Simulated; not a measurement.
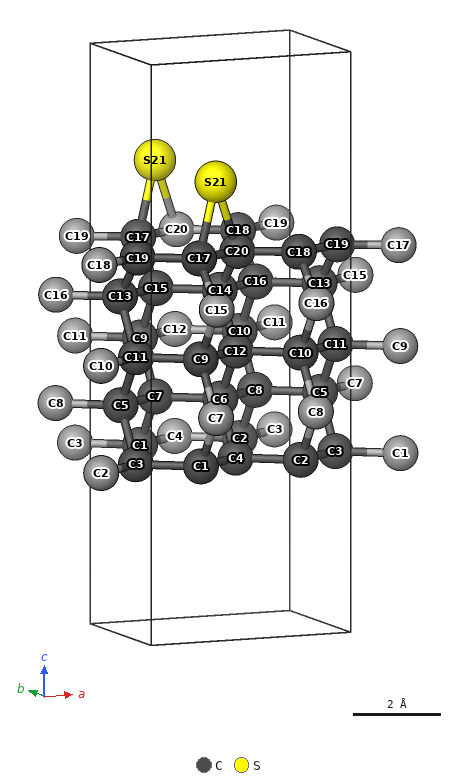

Figure 1. The structure as given in the input (ball-and-stick view of the cell of the calculation, with the vacuum cut short, seen slightly off an axis; neighbours outside the cell are drawn fainter; atoms are numbered from 1 in the order of the input). An atom can appear more than once, as a periodic image. Near neighbours in the periodic cell (some may lie outside the picture): C has 3 C at 1.44 to 1.55 Å; C has 4 C at 1.48 to 1.60 Å; C has 3 C at 1.44 to 1.48 Å and 1 S at 1.83 to 2.08 Å; S has 2 C at 1.83 to 2.08 Å.

# C20S: geometry relaxation (part 1 of 4)

System: C20S (slab, 21 atoms in the cell).
Method: DFT PBE, scalar-relativistic, plane waves, PAW, PAW set soft_1, spin-polarised.

The structure derives from an entry of the Crystallography Open Database. The input holds or restrains some coordinates. Forces given for the steps count only the free coordinates. Figures and captions count atoms from 1; the log counts them from 0 in places.

### What the program printed
```
Engine: dft, x86_64-unknown-linux-gnu
Pseudopotentials: kind: paw
Pseudopotential: C, paw, valence charge 4, recommended cutoff 420 eV (normal), [file]
Pseudopotential: S, paw, valence charge 6, recommended cutoff 420 eV (normal), [file]
Functional definition: PBE
  parameter kappa = 0.804
  parameter beta = 0.06672455060314922
  exchange = pbe_x(kappa = kappa, mu = beta*pi^2/3)
  correlation = pbe_c(beta = beta)
Crystal: 21 atoms, lattice volume = 367.631 Å³
Basis set: ecut = 420 eV, 7175 PW (Γ), exchange–correlation on 72×48×288 points (8 copies of the dense FFT grid, shifted against one another)
Bands: 65, of which v1, the nominal top of the filled ones, is band 43 counted from 1 (42 counted from 0)
Symmetry: 1 space group operations
k-points: 21 of 40 (time reversal used)
Non-local potential: C, projectors of the file, l = 0: 2, l = 1: 2, l = 2: 1
Non-local potential: S, projectors of the file, l = 0: 2, l = 1: 2, l = 2: 1
PAW form: soft (Blöchl's): semilocal exchange-correlation on the pseudo side does not see the compensation charge
PAW one-centre angular grid: C, 110 points (default); XC on 64 Gauss nodes
PAW one-centre angular grid: S, 110 points (default); XC on 64 Gauss nodes
Initial density: superposition of atomic densities (neutral atoms: chi_scale 0, normalization atom)
Starting moments: Σ|m| = 2 μB on 1 of 21 sites
Initial wavefunctions: pseudopotential atomic-orbital guess
Functional: x = pbe(κ = 0.804, μ = 0.2195149727645171), c = pbe(β = 0.06672455060314922)
SCF iter   1: F=—  HF=-5912.102247 eV  |F-HF|=—  |Δ(HF+E_count)|=         —  Δρ=4.53e-2 (↑4.53e-2 ↓4.00e-2)  dr2=5.15e1  dr2_m=3.80e-1  M=0.547 μB ∫|m|=0.887 μB  β_m=0.30  ethr=3.10e-3  p=-0.000 e·Å  D=-1.08e-7 V/Å  ΔV_dip=0.00 eV  dr2_dipole=1.31e1  V_vac-E_F(+/−)=7.90/7.90 eV  ⟨swp⟩=8.7  Hψ=16601  notcnv=0  defer=343
efield: sawtooth ramp at fractional position 0.8396 (placed from the atoms, in the widest stretch of the axis that holds none; the zero of the levels goes with the place), width 0.0400; the density the first Hamiltonian is built on has a dipole p = -0.000 e·Å; the dipole correction subtracts the counter field D = -1.08e-7 V/Å, which shifts the + side's vacuum level by +0.00 eV against the − side's; the planar-averaged density in the ramp window peaks in size at 2.6e-7 e/Å³
preconditioner: auto → LDOS  [metal: Δε(μ)=0.029 eV  Ē_g=15.571 eV  σ=0.050 eV  W_gap=0.32  n_scr=48 (ndim 8)  ℏωp=18.0 eV  f_vac=0.540  D(μ)=3.83/eV (n_scr^D=14)]
spin=Collinear: LDOS preconditioning applied to the charge; magnetization (m = ρ↑ − ρ↓) channel mixes plain (no charge-response kernel on spin).
SCF iter   2: F=—  HF=-5907.192046 eV  |F-HF|=—  |Δ(HF+E_count)|=    4.91e0  Δρ=2.91e-2 (↑2.91e-2 ↓2.61e-2)  dr2=2.18e1  dr2_m=1.64e-1  M=0.628 μB ∫|m|=0.961 μB  β_m=0.30  ethr=3.10e-3  p=0.065 e·Å  D=3.22e-2 V/Å  ΔV_dip=-0.66 eV  dr2_dipole=5.98e0  V_vac-E_F(+/−)=6.71/7.37 eV  ⟨swp⟩=3.6  Hψ=4994  notcnv=0  defer=707  κ⁻¹=1.0e0(r=1)
SCF iter   3: F=—  HF=-5904.301618 eV  |F-HF|=—  |Δ(HF+E_count)|=    2.89e0  Δρ=1.07e-2 (↑1.07e-2 ↓1.00e-2)  dr2=7.32e-1  dr2_m=2.13e-1  M=0.117 μB ∫|m|=0.586 μB  β_m=0.30  ethr=3.10e-3  p=0.146 e·Å  D=7.19e-2 V/Å  ΔV_dip=-1.46 eV  dr2_dipole=8.80e-2  V_vac-E_F(+/−)=4.95/6.42 eV  ⟨swp⟩=4.0  Hψ=4657  notcnv=0  defer=719  κ⁻¹=3.5e-2(r=2)
SCF iter   4: F=—  HF=-5904.380366 eV  |F-HF|=—  |Δ(HF+E_count)|=   7.87e-2  Δρ=7.92e-3 (↑7.92e-3 ↓7.60e-3)  dr2=3.80e-1  dr2_m=1.27e-1  M=0.094 μB ∫|m|=0.506 μB  β_m=0.30  ethr=8.52e-4  p=0.141 e·Å  D=6.96e-2 V/Å  ΔV_dip=-1.42 eV  dr2_dipole=5.18e-2  V_vac-E_F(+/−)=4.98/6.40 eV  ⟨swp⟩=2.8  Hψ=3848  notcnv=0  defer=719  κ⁻¹=1.8e-3(r=3)
SCF iter   5: F=—  HF=-5904.443973 eV  |F-HF|=—  |Δ(HF+E_count)|=   6.36e-2  Δρ=5.05e-3 (↑5.05e-3 ↓4.71e-3)  dr2=5.80e-2  dr2_m=7.29e-2  M=0.101 μB ∫|m|=0.456 μB  β_m=0.30  ethr=4.42e-4  p=0.133 e·Å  D=6.54e-2 V/Å  ΔV_dip=-1.33 eV  dr2_dipole=7.38e-4  V_vac-E_F(+/−)=5.00/6.33 eV  ⟨swp⟩=2.8  Hψ=3719  notcnv=0  defer=723  κ⁻¹=1.8e-4(r=4)
SCF iter   6: F=—  HF=-5904.480803 eV  |F-HF|=—  |Δ(HF+E_count)|=   3.68e-2  Δρ=3.80e-3 (↑3.65e-3 ↓3.80e-3)  dr2=9.51e-3  dr2_m=4.55e-2  M=0.076 μB ∫|m|=0.432 μB  β_m=0.30  ethr=6.74e-5  p=0.133 e·Å  D=6.53e-2 V/Å  ΔV_dip=-1.33 eV  dr2_dipole=2.48e-3  V_vac-E_F(+/−)=4.89/6.22 eV  ⟨swp⟩=2.5  Hψ=4059  notcnv=0  defer=723  κ⁻¹=7.5e-5(r=5)
SCF iter   7: F=—  HF=-5904.506052 eV  |F-HF|=—  |Δ(HF+E_count)|=   2.52e-2  Δρ=3.00e-3 (↑2.85e-3 ↓3.00e-3)  dr2=4.02e-3  dr2_m=2.85e-2  M=0.064 μB ∫|m|=0.437 μB  β_m=0.36  ethr=1.11e-5  p=0.126 e·Å  D=6.21e-2 V/Å  ΔV_dip=-1.26 eV  dr2_dipole=2.25e-3  V_vac-E_F(+/−)=4.90/6.17 eV  ⟨swp⟩=2.9  Hψ=4860  notcnv=0  defer=720
Mixer restart at iter 7: flushing history
spin-set hold released at iteration 7 (site moments contracting): the magnetisation degrees of freedom join the quasi-Newton model from the next iteration; the mixer history was flushed
SCF iter   8: F=—  HF=-5904.524907 eV  |F-HF|=—  |Δ(HF+E_count)|=   1.89e-2  Δρ=2.40e-3 (↑2.24e-3 ↓2.40e-3)  dr2=5.58e-3  dr2_m=1.80e-2  M=0.054 μB ∫|m|=0.469 μB  β_m=0.65  ethr=4.67e-6  p=0.124 e·Å  D=6.11e-2 V/Å  ΔV_dip=-1.25 eV  dr2_dipole=3.36e-3  V_vac-E_F(+/−)=4.91/6.16 eV  ⟨swp⟩=2.2  Hψ=3426  notcnv=0  defer=720
density mixer auto → msr1: a metal under ldos (density of states about μ 0.82 of a free-electron gas's, 48 screened modes)
SCF iter   9: F=—  HF=-5904.563888 eV  |F-HF|=—  |Δ(HF+E_count)|=   3.90e-2  Δρ=2.41e-3 (↑2.31e-3 ↓2.41e-3)  dr2=5.76e-4  dr2_m=1.87e-2  M=0.041 μB ∫|m|=0.757 μB  β_m=0.82  ethr=4.67e-6  p=0.116 e·Å  D=5.73e-2 V/Å  ΔV_dip=-1.17 eV  dr2_dipole=1.64e-9  V_vac-E_F(+/−)=4.97/6.14 eV  ⟨swp⟩=3.2  Hψ=4985  notcnv=0  defer=723
SCF iter  10: F=—  HF=-5904.609183 eV  |F-HF|=—  |Δ(HF+E_count)|=   4.53e-2  Δρ=3.83e-3 (↑3.48e-3 ↓3.83e-3)  dr2=1.61e-3  dr2_m=4.49e-2  M=-0.011 μB ∫|m|=1.192 μB  β_m=0.47  ethr=6.69e-7  p=0.116 e·Å  D=5.69e-2 V/Å  ΔV_dip=-1.16 eV  dr2_dipole=4.43e-4  V_vac-E_F(+/−)=4.96/6.12 eV  ⟨swp⟩=3.6  Hψ=5782  notcnv=0  defer=723  recentre
SCF iter  11: F=-5904.685250 eV  HF=-5904.633835 eV  |F-HF|=5.14e-2  |Δ(HF+E_count)|=   2.47e-2  Δρ=4.04e-3 (↑3.84e-3 ↓4.04e-3)  dr2=6.50e-3  dr2_m=5.21e-2  M=-0.027 μB ∫|m|=1.355 μB  β_m=0.24  ethr=6.69e-7  p=0.114 e·Å  D=5.63e-2 V/Å  ΔV_dip=-1.15 eV  dr2_dipole=2.84e-3  V_vac-E_F(+/−)=4.96/6.10 eV  ⟨swp⟩=3.2  Hψ=4537  notcnv=0  defer=723
SCF iter  12: F=-5904.716948 eV  HF=-5904.721782 eV  |F-HF|=4.83e-3  |Δ(HF+E_count)|=   8.79e-2  Δρ=4.16e-3 (↑4.07e-3 ↓4.16e-3)  dr2=5.08e-2  dr2_m=5.62e-2  M=-0.010 μB ∫|m|=1.771 μB  β_m=0.46  ethr=6.69e-7  p=0.112 e·Å  D=5.50e-2 V/Å  ΔV_dip=-1.12 eV  dr2_dipole=2.27e-2  V_vac-E_F(+/−)=4.91/6.03 eV  ⟨swp⟩=4.1  Hψ=6026  notcnv=0  defer=723
SCF iter  13: F=-5904.748542 eV  HF=-5904.874262 eV  |F-HF|=1.26e-1  |Δ(HF+E_count)|=   1.52e-1  Δρ=3.03e-3 (↑3.03e-3 ↓2.85e-3)  dr2=1.12e-1  dr2_m=2.68e-2  M=-0.000 μB ∫|m|=2.368 μB  β_m=0.38  ethr=6.69e-7  p=0.108 e·Å  D=5.34e-2 V/Å  ΔV_dip=-1.09 eV  dr2_dipole=5.04e-2  V_vac-E_F(+/−)=4.80/5.88 eV  ⟨swp⟩=4.9  Hψ=7715  notcnv=0  defer=725
SCF iter  14: F=-5904.593448 eV  HF=-5904.854129 eV  |F-HF|=2.61e-1  |Δ(HF+E_count)|=   2.01e-2  Δρ=4.50e-3 (↑3.67e-3 ↓4.50e-3)  dr2=2.45e-1  dr2_m=4.76e-2  M=0.000 μB ∫|m|=3.199 μB  β_m=0.85  ethr=6.69e-7  p=0.102 e·Å  D=5.02e-2 V/Å  ΔV_dip=-1.02 eV  dr2_dipole=9.80e-2  V_vac-E_F(+/−)=4.60/5.62 eV  ⟨swp⟩=5.2  Hψ=9674  notcnv=0  defer=730  recentre
SCF iter  15: F=-5904.733630 eV  HF=-5904.767646 eV  |F-HF|=3.40e-2  |Δ(HF+E_count)|=   8.65e-2  Δρ=4.17e-3 (↑3.51e-3 ↓4.17e-3)  dr2=7.38e-2  dr2_m=4.75e-2  M=-0.004 μB ∫|m|=1.949 μB  β_m=0.85  ethr=6.69e-7  p=0.097 e·Å  D=4.77e-2 V/Å  ΔV_dip=-0.97 eV  dr2_dipole=2.19e-2  V_vac-E_F(+/−)=4.87/5.84 eV  ⟨swp⟩=6.0  Hψ=10334  notcnv=0  defer=729  recentre
SCF iter  16: F=-5904.713596 eV  HF=-5904.667532 eV  |F-HF|=4.61e-2  |Δ(HF+E_count)|=   1.00e-1  Δρ=4.23e-3 (↑4.23e-3 ↓3.67e-3)  dr2=1.50e-2  dr2_m=5.19e-2  M=-0.045 μB ∫|m|=1.522 μB  β_m=0.85  ethr=6.69e-7  p=0.105 e·Å  D=5.15e-2 V/Å  ΔV_dip=-1.05 eV  dr2_dipole=3.19e-3  V_vac-E_F(+/−)=4.95/6.00 eV  ⟨swp⟩=4.3  Hψ=7439  notcnv=0  defer=722  recentre
SCF iter  17: F=-5904.813180 eV  HF=-5904.826974 eV  |F-HF|=1.38e-2  |Δ(HF+E_count)|=   1.59e-1  Δρ=3.36e-3 (↑3.09e-3 ↓3.36e-3)  dr2=4.14e-2  dr2_m=3.38e-2  M=-0.000 μB ∫|m|=2.235 μB  β_m=0.93  ethr=6.69e-7  p=0.095 e·Å  D=4.66e-2 V/Å  ΔV_dip=-0.95 eV  dr2_dipole=1.82e-2  V_vac-E_F(+/−)=4.86/5.81 eV  ⟨swp⟩=5.0  Hψ=7613  notcnv=0  defer=723
SCF iter  18: F=-5904.874512 eV  HF=-5904.877790 eV  |F-HF|=3.28e-3  |Δ(HF+E_count)|=   5.08e-2  Δρ=2.40e-3 (↑2.26e-3 ↓2.40e-3)  dr2=2.14e-2  dr2_m=1.77e-2  M=-0.000 μB ∫|m|=2.518 μB  β_m=0.96  ethr=6.69e-7  p=0.079 e·Å  D=3.87e-2 V/Å  ΔV_dip=-0.79 eV  dr2_dipole=6.78e-3  V_vac-E_F(+/−)=4.84/5.63 eV  ⟨swp⟩=4.2  Hψ=6620  notcnv=0  defer=730
SCF iter  19: F=-5904.911426 eV  HF=-5904.919998 eV  |F-HF|=8.57e-3  |Δ(HF+E_count)|=   4.22e-2  Δρ=1.06e-3 (↑1.06e-3 ↓9.02e-4)  dr2=9.26e-3  dr2_m=2.71e-3  M=-0.000 μB ∫|m|=2.859 μB  β_m=0.98  ethr=6.69e-7  p=0.067 e·Å  D=3.29e-2 V/Å  ΔV_dip=-0.67 eV  dr2_dipole=3.92e-3  V_vac-E_F(+/−)=4.77/5.44 eV  ⟨swp⟩=4.5  Hψ=7539  notcnv=0  defer=731
SCF iter  20: F=-5904.921886 eV  HF=-5904.922185 eV  |F-HF|=2.99e-4  |Δ(HF+E_count)|=   2.19e-3  Δρ=8.10e-4 (↑7.43e-4 ↓8.10e-4)  dr2=2.81e-3  dr2_m=1.82e-3  M=-0.000 μB ∫|m|=3.133 μB  β_m=0.94  ethr=6.69e-7  p=0.045 e·Å  D=2.23e-2 V/Å  ΔV_dip=-0.46 eV  dr2_dipole=1.53e-5  V_vac-E_F(+/−)=4.80/5.26 eV  ⟨swp⟩=4.4  Hψ=7449  notcnv=0  defer=735
SCF iter  21: F=-5904.925447 eV  HF=-5904.926058 eV  |F-HF|=6.11e-4  |Δ(HF+E_count)|=   3.87e-3  Δρ=2.57e-4 (↑2.57e-4 ↓1.87e-4)  dr2=7.98e-4  dr2_m=8.80e-5  M=-0.000 μB ∫|m|=3.045 μB  β_m=0.82  ethr=6.69e-7  p=0.051 e·Å  D=2.52e-2 V/Å  ΔV_dip=-0.51 eV  dr2_dipole=1.37e-7  V_vac-E_F(+/−)=4.79/5.31 eV  ⟨swp⟩=3.1  Hψ=5527  notcnv=0  defer=735
SCF iter  22: F=-5904.925496 eV  HF=-5904.925057 eV  |F-HF|=4.39e-4  |Δ(HF+E_count)|=   1.00e-3  Δρ=3.60e-4 (↑3.37e-4 ↓3.60e-4)  dr2=8.30e-5  dr2_m=3.97e-4  M=-0.000 μB ∫|m|=2.986 μB  β_m=0.73  ethr=6.69e-7  p=0.053 e·Å  D=2.60e-2 V/Å  ΔV_dip=-0.53 eV  dr2_dipole=7.09e-6  V_vac-E_F(+/−)=4.81/5.34 eV  ⟨swp⟩=3.5  Hψ=5030  notcnv=0  defer=735
SCF iter  23: F=-5904.926064 eV  HF=-5904.926071 eV  |F-HF|=7.22e-6  |Δ(HF+E_count)|=   1.01e-3  Δρ=7.83e-5 (↑7.83e-5 ↓7.38e-5)  dr2=3.13e-5  dr2_m=1.73e-5  M=-0.000 μB ∫|m|=3.050 μB  β_m=0.75  ethr=9.65e-8  p=0.051 e·Å  D=2.50e-2 V/Å  ΔV_dip=-0.51 eV  dr2_dipole=7.14e-8  V_vac-E_F(+/−)=4.80/5.31 eV  ⟨swp⟩=3.1  Hψ=5644  notcnv=0  defer=735
SCF iter  24: F=-5904.926103 eV  HF=-5904.926100 eV  |F-HF|=2.93e-6  |Δ(HF+E_count)|=   2.91e-5  Δρ=5.81e-5 (↑5.29e-5 ↓5.81e-5)  dr2=7.94e-6  dr2_m=9.84e-6  M=-0.000 μB ∫|m|=3.054 μB  β_m=0.88  ethr=1.82e-8  p=0.051 e·Å  D=2.50e-2 V/Å  ΔV_dip=-0.51 eV  dr2_dipole=1.15e-6  V_vac-E_F(+/−)=4.80/5.31 eV  ⟨swp⟩=37.7  Hψ=42947  notcnv=0
SCF iter  25: F=-5904.926122 eV  HF=-5904.926123 eV  |F-HF|=8.86e-7  |Δ(HF+E_count)|=   2.25e-5  Δρ=4.97e-5 (↑4.97e-5 ↓3.90e-5)  dr2=7.78e-6  dr2_m=6.12e-6  M=-0.000 μB ∫|m|=3.060 μB  β_m=0.94  ethr=9.24e-9  p=0.051 e·Å  D=2.51e-2 V/Å  ΔV_dip=-0.51 eV  dr2_dipole=6.62e-7  V_vac-E_F(+/−)=4.80/5.31 eV  ⟨swp⟩=18.7  Hψ=28209  notcnv=0
SCF iter  26: F=-5904.926138 eV  HF=-5904.926141 eV  |F-HF|=3.47e-6  |Δ(HF+E_count)|=   1.85e-5  Δρ=4.39e-5 (↑2.74e-5 ↓4.39e-5)  dr2=8.45e-6  dr2_m=3.69e-6  M=-0.000 μB ∫|m|=3.067 μB  β_m=0.97  ethr=9.05e-9  p=0.051 e·Å  D=2.50e-2 V/Å  ΔV_dip=-0.51 eV  dr2_dipole=1.96e-7  V_vac-E_F(+/−)=4.80/5.31 eV  ⟨swp⟩=18.0  Hψ=27980  notcnv=0
SCF iter  27: F=-5904.926158 eV  HF=-5904.926160 eV  |F-HF|=1.33e-6  |Δ(HF+E_count)|=   1.86e-5  Δρ=2.52e-5 (↑2.52e-5 ↓1.74e-5)  dr2=3.33e-6  dr2_m=1.11e-6  M=-0.000 μB ∫|m|=3.078 μB  β_m=0.95  ethr=9.05e-9  p=0.051 e·Å  D=2.51e-2 V/Å  ΔV_dip=-0.51 eV  dr2_dipole=1.72e-10  V_vac-E_F(+/−)=4.80/5.31 eV  ⟨swp⟩=18.5  Hψ=30154  notcnv=0
SCF iter  28: F=-5904.926163 eV  HF=-5904.926164 eV  |F-HF|=1.26e-6  |Δ(HF+E_count)|=   4.46e-6  Δρ=1.53e-5 (↑9.69e-6 ↓1.53e-5)  dr2=1.92e-6  dr2_m=3.63e-7  M=-0.000 μB ∫|m|=3.083 μB  ethr=3.87e-9  p=0.051 e·Å  D=2.51e-2 V/Å  ΔV_dip=-0.51 eV  dr2_dipole=4.76e-8  V_vac-E_F(+/−)=4.80/5.32 eV  ⟨swp⟩=17.8  Hψ=27055  notcnv=0
at 4 of the mixer's solves, the last at iteration 13, it left a direction of its history that read negative out of its fit and stepped the other way along it
SCF 1 converged in 28 iterations: F = -5904.926163 eV  dr2 = 1.92e-6
  greatest PAW one-centre occupation: 0.875 electrons in one spin orbital (limit 2), on the S atom at site 20 (counted from 0), in its partial waves of l = 0
relax step   1: F+E_penalty+E_count = -5904.92616292 eV  Δ(F+E_penalty+E_count) = +0.000e0 eV  max|allowed force component| = 3.713e-1 eV/Å  Δτ_max = 0.0000 Å  (28 SCF iters, dr2 threshold 1.56e-5 eV, accepted)
Initial density: handed on by an earlier stage of this run
Starting moments: Σ|m| = 2 μB on 1 of 21 sites; this step starts from the density that it was given
Initial wavefunctions: those handed on with the density
iter 1 solved again at ethr=7.25e-7 eV; its pass at ethr=3.10e-3 eV (dr2=6.24e-4 eV) is discarded
```

Run time: the PBE relaxation behind this (21 atoms in its input) took 3.1 min on 2 threads of Intel Xeon 6975P-C (Granite Rapids), with a peak memory of 1.2 GiB. Command: `dft run input.yaml --threads 2 --pin off --max-ram 6144MiB --backend cpu --events-out ev --progress --plain --runs-dir out`. The host was shared with other jobs. The program was a development build.
